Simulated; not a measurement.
## Single-point calculation of Th5Ge6

The run: single-point calculation of Th5Ge6 (defect cell, 11 atoms in the cell). Method and program: DFT PBEsol, scalar-relativistic, plane waves, PAW, no spin polarisation.

The structure derives from an entry of the Crystallography Open Database. Figures and captions count atoms from 1; the log counts them from 0 in places.

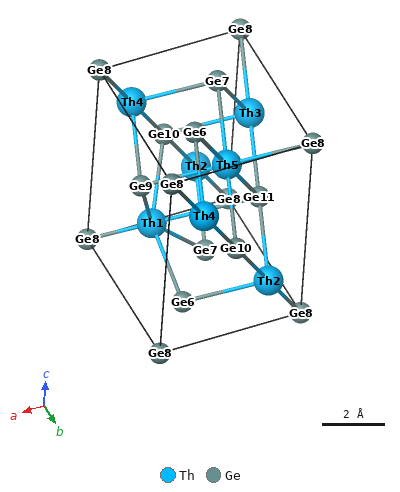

*The input geometry (ball-and-stick view of the cell of the calculation, seen at an oblique angle; atoms are numbered from 1 in the order of the input).*

The input
```yaml
crystal:
  lattice:
    - [-6.0131246268, -3.0065623134, -3.0065623134]
    - [-3.0065623134, -6.0131246268, 3.0065623134]
    - [-6.0131246268, 3.0065623134, 3.0065623134]
  atoms:
    - { symbol: Th, position: [0.6872455993, 0.2505088014, 0.1882632021] }
    - { symbol: Th, position: [0.25, 0.0, 0.25] }
    - { symbol: Th, position: [0.0833333333, 0.3333333333, 0.75] }
    - { symbol: Th, position: [0.75, 0.0, 0.75] }
    - { symbol: Th, position: [0.4166666667, 0.6666666667, 0.75] }
    - { symbol: Ge, position: [0.6666666667, 0.6666666667, 0.0] }
    - { symbol: Ge, position: [0.3333333333, 0.3333333333, 0.0] }
    - { symbol: Ge, position: [0.0, 0.0, 0.0] }
    - { symbol: Ge, position: [0.8333333333, 0.3333333333, 0.5] }
    - { symbol: Ge, position: [0.5, 1.0, 0.5] }
    - { symbol: Ge, position: [0.1666666667, 0.6666666667, 0.5] }
basis:
  ecutwfc: 420
kpoints:
  mp_grid: { grid: [6, 6, 4] }
hamiltonian:
  xc: pbesol
scf:
  occupations: { method: gaussian, width: 0.15 }
output:
  forces: true
  stress: true
  eigenvalues: true
  write_density: true
  write_potential: true
  elf: true
  volumetric_format: npy
```

Run on 4 threads of AMD EPYC (Zen 5), 64 GiB of memory available, shared host.

Command:
```bash
dft run input.yaml --threads 4 --pin off --max-ram 10240MiB --backend cpu --events-out ev --progress --plain --runs-dir out
```

The program's output
```
Engine: dft, x86_64-unknown-linux-gnu
Pseudopotentials: kind: paw
Pseudopotential: Th, paw, valence charge 12, recommended cutoff 420 eV (normal), Th.paw
Pseudopotential: Ge, paw, valence charge 14, recommended cutoff 420 eV (normal), Ge.paw
Functional definition: PBEsol
  exchange = pbesol_x
  correlation = pbesol_c
Crystal: 11 atoms, lattice volume = 326.131 Å³
Basis set: ecut = 420 eV, 6413 PW (Γ), exchange–correlation on 100×100×100 points (8 copies of the dense FFT grid, shifted against one another)
Bands: 87, of which v1, the nominal top of the filled ones, is band 72 counted from 1 (71 counted from 0)
Symmetry: 1 space group operations
Space group: P1 (ITA 1), of the structure as read, at distance tolerance 6.9e-5 Å
k-points: 76 of 144 (time reversal used)
Non-local potential: Th, projectors of the file, l = 0: 3, l = 1: 2, l = 2: 2, l = 3: 3
Non-local potential: Ge, projectors of the file, l = 0: 2, l = 1: 2, l = 2: 3, l = 3: 1
PAW form: soft (Blöchl's): semilocal exchange-correlation on the pseudo side does not see the compensation charge
PAW frozen core: Th, regenerated for the run's functional, and the local potential with it (the file was generated under x = pbe(κ = 0.804, μ = 0.2195149727645171), c = pbe(β = 0.06672455060314922))
PAW frozen core: Ge, regenerated for the run's functional, and the local potential with it (the file was generated under x = pbe(κ = 0.804, μ = 0.2195149727645171), c = pbe(β = 0.06672455060314922))
PAW one-centre angular grid: Th, 590 points (default); XC on 64 Gauss nodes
PAW one-centre angular grid: Ge, 590 points (default); XC on 64 Gauss nodes
Initial density: superposition of atomic densities (neutral atoms: chi_scale 0, normalization atom), corrected by the library's trained network
Initial wavefunctions: pseudopotential atomic-orbital guess
Functional: x = pbesol(κ = 0.804, μ = 0.12345679012345678), c = pbesol(β = 0.046)
SCF iter   1: F=—  HF=-90801.913822 eV  |F-HF|=—  |Δ(HF+E_count)|=         —  Δρ=3.64e-3  dr2=7.22e-2  ethr=1.77e-3  ⟨swp⟩=5.0  Hψ=27495  notcnv=0
preconditioner: auto → LDOS  [metal: Δε(μ)=0.002 eV  Ē_g=16.737 eV  σ=0.150 eV  W_gap=0.01  n_scr=76 (ndim 8)  ℏωp=23.8 eV  f_vac=0.023  D(μ)=10.60/eV (n_scr^D=76)  β→1.0]
SCF iter   2: F=—  HF=-90801.909088 eV  |F-HF|=—  |Δ(HF+E_count)|=   4.73e-3  Δρ=1.96e-3  dr2=2.13e-2  ethr=5.01e-5  ⟨swp⟩=2.0  Hψ=13192  notcnv=0  defer=1
SCF iter   3: F=—  HF=-90801.903463 eV  |F-HF|=—  |Δ(HF+E_count)|=   5.62e-3  Δρ=6.92e-4  dr2=2.96e-3  ethr=1.48e-5  ⟨swp⟩=2.0  Hψ=11206  notcnv=0  defer=1
SCF iter   4: F=—  HF=-90801.902653 eV  |F-HF|=—  |Δ(HF+E_count)|=   8.10e-4  Δρ=1.95e-4  dr2=2.38e-4  ethr=2.06e-6  ⟨swp⟩=2.0  Hψ=11191  notcnv=0  defer=1
SCF iter   5: F=—  HF=-90801.902621 eV  |F-HF|=—  |Δ(HF+E_count)|=   3.13e-5  Δρ=5.86e-5  dr2=1.76e-5  ethr=1.65e-7  ⟨swp⟩=2.0  Hψ=11209  notcnv=0  defer=1
SCF iter   6: F=—  HF=-90801.902645 eV  |F-HF|=—  |Δ(HF+E_count)|=   2.33e-5  Δρ=1.88e-5  dr2=2.11e-6  ethr=1.22e-8  ⟨swp⟩=2.0  Hψ=11823  notcnv=0  defer=1
SCF iter   7: F=—  HF=-90801.902644 eV  |F-HF|=—  |Δ(HF+E_count)|=   2.01e-7  Δρ=6.99e-6  dr2=2.99e-7  ethr=1.46e-9  ⟨swp⟩=2.0  Hψ=11235  notcnv=0  defer=1
SCF iter   8: F=-90801.902644 eV  HF=-90801.902644 eV  |F-HF|=2.90e-8  |Δ(HF+E_count)|=   6.29e-9  Δρ=2.17e-6  dr2=3.79e-8  ethr=6.94e-11  ⟨swp⟩=21.9  Hψ=54796  notcnv=0
SCF 1 converged in 8 iterations: F = -90801.902644 eV  dr2 = 3.79e-8
  greatest PAW one-centre occupation: 0.998 electrons in one spin orbital (limit 2), on the Ge atom at site 7 (counted from 0), in its partial waves of l = 2
SCF converged after 8 iterations
Free energy (F): -90801.902644 eV
Harris-Foulkes:  -90801.902644 eV  (|F-HF|=2.90e-8)
Internal energy: -90801.782360 eV  (E = F + TS)
E sigma→0 (E₀):  -90801.842502 eV
Entropy (-TS):   -0.120285 eV (-10.935 meV/atom)
Fermi energy:    10.206344 eV
--- Per-component energies (eV) ---
  E_band       = -978.198495
  E_kinetic    = 1794.103766
  E_local      = -17589.015938  (includes V_loc(G=0)·N_el)
  E_nonlocal   = 3305.732089
  E_hartree    = 7441.978428
  E_xc         = -2381.685835
  E_vxc        = -1279.144353  (∫ρ·V_xc dr)
  E_paw        = -71229.193406  (= ΣΔE_a)
  E_vpaw       = -2093.831220  (= ΣTr[D̂ρ^β])
  E_aug_tail   = 0.002223  (compensation charges beyond the density's cutoff)
  E_ewald      = -12149.897947
  E_core_change = 6.194260  (= ΣΔE_core)
  E_smearing   = -0.120285  (= −TS)
  E_closure    = 0.000000  (closes the sum)
  Σ components = -90801.902644   (vs F -90801.902644, Δ=0.00e0)
--- Forces (eV/Å), atoms counted from 1 ---
  atom   1  Th    -0.11180474     0.53198973    12.33177082
  atom   2  Th    -0.41279142    -0.00489898    -0.31303197
  atom   3  Th     0.02781459    -0.39120835    -0.38429277
  atom   4  Th     0.34388059     0.06743737    -0.41250131
  atom   5  Th     0.15044812    -0.15132916    -0.57952395
  atom   6  Ge     0.10165142     0.10038928    -0.05296465
  atom   7  Ge    -0.12656512    -0.00702632    -0.11322841
  atom   8  Ge    -0.05975475     0.03308539   -10.18689452
  atom   9  Ge     0.09019900    -0.02915494    -0.13196714
  atom  10  Ge     0.08442920    -0.13118842    -0.08657688
  atom  11  Ge    -0.08752737    -0.01803060    -0.07080369
  max |Σ_I F_I| component: 6.50e-5 eV/Å
--- Stress (GPa, compression-positive) ---
       -1.057219       0.137114       0.359896
        0.137114      -1.056588       0.403346
        0.359896       0.403346      10.028683
  P = ⅓ Tr σ = 2.6383 GPa (26.383 kbar)
--- Band table (eV; the first three rows and the last of 76) ---
  k-point 0: bands = ["-29.1821", "-29.1360", "-29.1235", "-29.1165", "-28.9013", "-13.6604", "-13.4244", "-13.4232", "-13.4116", "-13.4030", "-13.3697", "-13.3673", "-13.3433", "-13.2800", "-13.2642", "-13.2575", "-13.2480", "-13.2443", "-13.2410", "-13.2362", "-13.2351", "-13.2265", "-13.2184", "-13.2127", "-13.2118", "-13.2079", "-13.2043", "-13.1980", "-13.1851", "-13.1831", "-13.1658", "-13.1560", "-13.1325", "-13.1196", "-13.0874", "-7.7839", "-7.3850", "-7.2801", "-7.2204", "-7.2098", "-7.2022", "-7.1267", "-7.0584", "-7.0419", "-6.8846", "-6.8480", "-6.8296", "-6.8194", "-6.6499", "-6.6024", "1.5559", "2.9874", "3.0477", "3.2607", "3.3244", "3.7575", "6.8080", "7.6253", "7.8594", "8.0946", "8.3447", "8.6239", "8.8099", "9.0677", "9.1424", "9.1587", "9.3538", "9.6000", "9.7340", "9.9334", "10.0534", "10.4247", "10.4681", "10.6658", "11.3374", "11.4398", "11.4861", "11.6451", "11.6948", "11.7851", "11.8653", "11.9478", "12.0252", "12.0982", "12.2054", "12.2834", "12.3699"]
  k-point 1: bands = ["-29.1817", "-29.1345", "-29.1249", "-29.1167", "-28.9015", "-13.6604", "-13.4244", "-13.4231", "-13.4116", "-13.4030", "-13.3697", "-13.3673", "-13.3433", "-13.2801", "-13.2642", "-13.2572", "-13.2480", "-13.2443", "-13.2410", "-13.2363", "-13.2354", "-13.2264", "-13.2181", "-13.2126", "-13.2117", "-13.2080", "-13.2043", "-13.1983", "-13.1851", "-13.1831", "-13.1658", "-13.1561", "-13.1325", "-13.1197", "-13.0873", "-7.7680", "-7.3378", "-7.2934", "-7.2333", "-7.1977", "-7.1731", "-7.1350", "-7.0966", "-6.9800", "-6.9196", "-6.9006", "-6.8288", "-6.8207", "-6.6655", "-6.6099", "1.8077", "2.9895", "3.0441", "3.2476", "3.2804", "3.4064", "7.2600", "7.7542", "7.9225", "7.9836", "8.2875", "8.7009", "8.9412", "9.0585", "9.0995", "9.2473", "9.3385", "9.4484", "9.6719", "9.7662", "9.9039", "10.0786", "10.4184", "10.5596", "11.3166", "11.3642", "11.4904", "11.5944", "11.7323", "11.8190", "11.8665", "11.9808", "12.0214", "12.0812", "12.2261", "12.3202", "12.3586"]
  k-point 2: bands = ["-29.1814", "-29.1321", "-29.1273", "-29.1169", "-28.9017", "-13.6604", "-13.4244", "-13.4231", "-13.4116", "-13.4030", "-13.3697", "-13.3673", "-13.3433", "-13.2802", "-13.2641", "-13.2569", "-13.2480", "-13.2444", "-13.2410", "-13.2364", "-13.2356", "-13.2263", "-13.2178", "-13.2125", "-13.2115", "-13.2081", "-13.2044", "-13.1986", "-13.1852", "-13.1831", "-13.1658", "-13.1561", "-13.1325", "-13.1197", "-13.0873", "-7.7525", "-7.3171", "-7.2545", "-7.2123", "-7.1896", "-7.1848", "-7.1270", "-7.1128", "-7.0044", "-6.9461", "-6.9252", "-6.8302", "-6.8228", "-6.6844", "-6.6135", "2.3073", "2.6990", "2.9931", "3.0435", "3.2434", "3.3625", "7.6843", "7.8465", "8.0430", "8.1902", "8.3810", "8.6543", "8.8009", "9.0814", "9.1469", "9.1841", "9.2449", "9.3425", "9.4329", "9.4649", "9.5399", "10.2438", "10.2994", "10.6032", "11.2775", "11.3045", "11.5512", "11.5703", "11.7251", "11.8092", "11.8622", "11.9223", "11.9770", "12.1730", "12.2277", "12.2936", "12.3555"]
  k-point 75: bands = ["-29.1799", "-29.1309", "-29.1279", "-29.1188", "-28.9019", "-13.6605", "-13.4244", "-13.4232", "-13.4116", "-13.4029", "-13.3697", "-13.3673", "-13.3433", "-13.2800", "-13.2642", "-13.2576", "-13.2478", "-13.2447", "-13.2407", "-13.2366", "-13.2351", "-13.2265", "-13.2179", "-13.2138", "-13.2105", "-13.2079", "-13.2043", "-13.1982", "-13.1852", "-13.1831", "-13.1658", "-13.1560", "-13.1325", "-13.1197", "-13.0873", "-7.7565", "-7.4166", "-7.2809", "-7.2579", "-7.1600", "-7.1491", "-7.1005", "-6.9946", "-6.9549", "-6.9393", "-6.9237", "-6.8734", "-6.8614", "-6.6597", "-6.6381", "2.5172", "2.5843", "2.8553", "2.9407", "3.1470", "3.7521", "6.8025", "7.6540", "7.8032", "8.1153", "8.3302", "8.7407", "8.8161", "9.0878", "9.1498", "9.3136", "9.3571", "9.4438", "9.6415", "9.9893", "10.1046", "10.2415", "10.4880", "10.5334", "10.6484", "11.1189", "11.2480", "11.3260", "11.5276", "11.8811", "12.0018", "12.1691", "12.2459", "12.2720", "12.3053", "12.3686", "12.4537"]
```

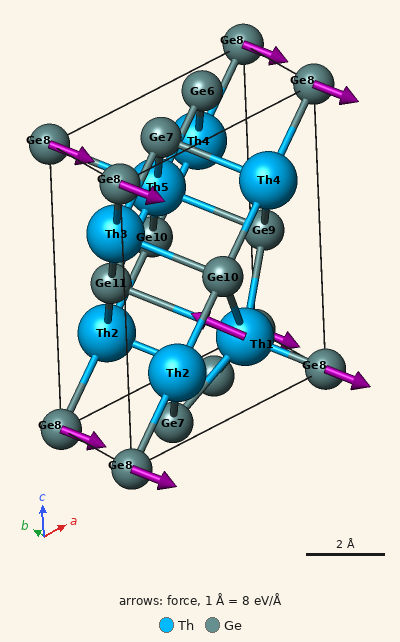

*Forces on the atoms as pink arrows (ball-and-stick view of the cell of the calculation, seen slightly off an axis; atoms are numbered from 1 in the order of the input); the smallest are left out.*

The largest act on Th1 (12.34 eV/Å); Ge8 (10.19 eV/Å). The geometry is not a stationary point of this energy.

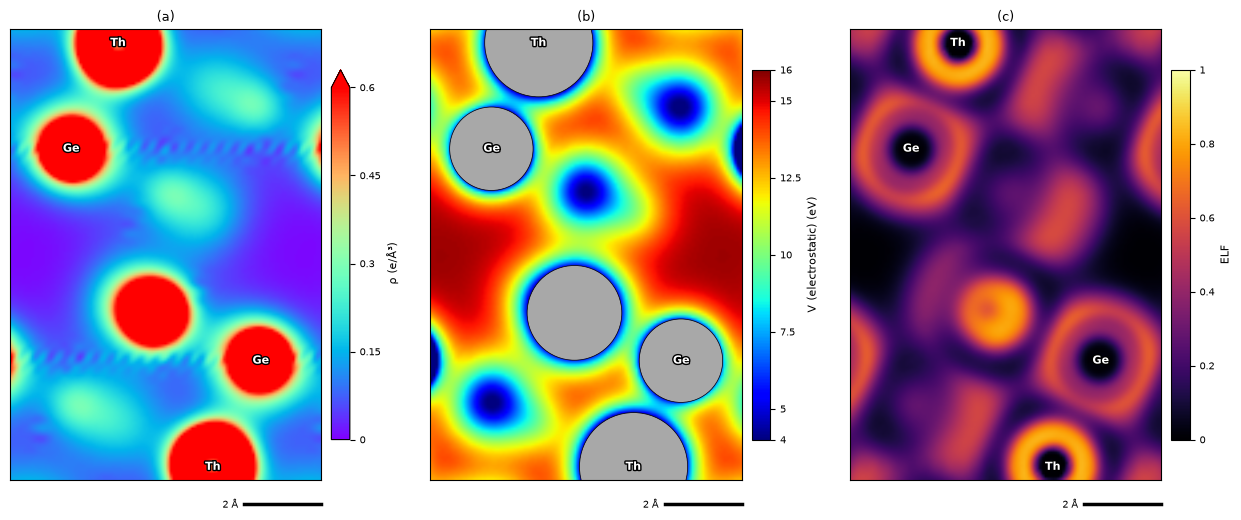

*(a) valence electron density; (b) electrostatic potential (local pseudopotential plus Hartree) felt by an electron; (c) electron localisation function on the (101̄) plane of the calculation cell. Grey discs, where drawn, cover atomic cores.*

The section cuts through Th and Ge sites. Away from the nuclei the density in this plane falls to 0.005 e/Å³ at its lowest. The strong features right at Th lie inside the PAW spheres (semicore, d or f shells) and say nothing about bonding. Outside the cores the potential energy rises away from the atoms and is highest about 2.9 Å from the nearest atoms; outside the discs it spans about 11 eV, and its zero is arbitrary. In a PAW calculation such maps are meaningful between the atoms, not at the nuclei.

Summary

| quantity | value |
| --- | --- |
| outcome | converged |
| electrons treated | 144 |
| free energy | −90801.9026 eV |
| Fermi energy | 10.206 eV |
| gap on the k-point mesh | none (metallic) |
| pressure | 2.64 GPa |
| largest force (length of the vector) | 12.344 eV/Å |
| wall time | 28 s (CPU time 1.8 min) |
| peak memory | 1.9 GiB |

Spin–orbit coupling is left out, which matters for Th.
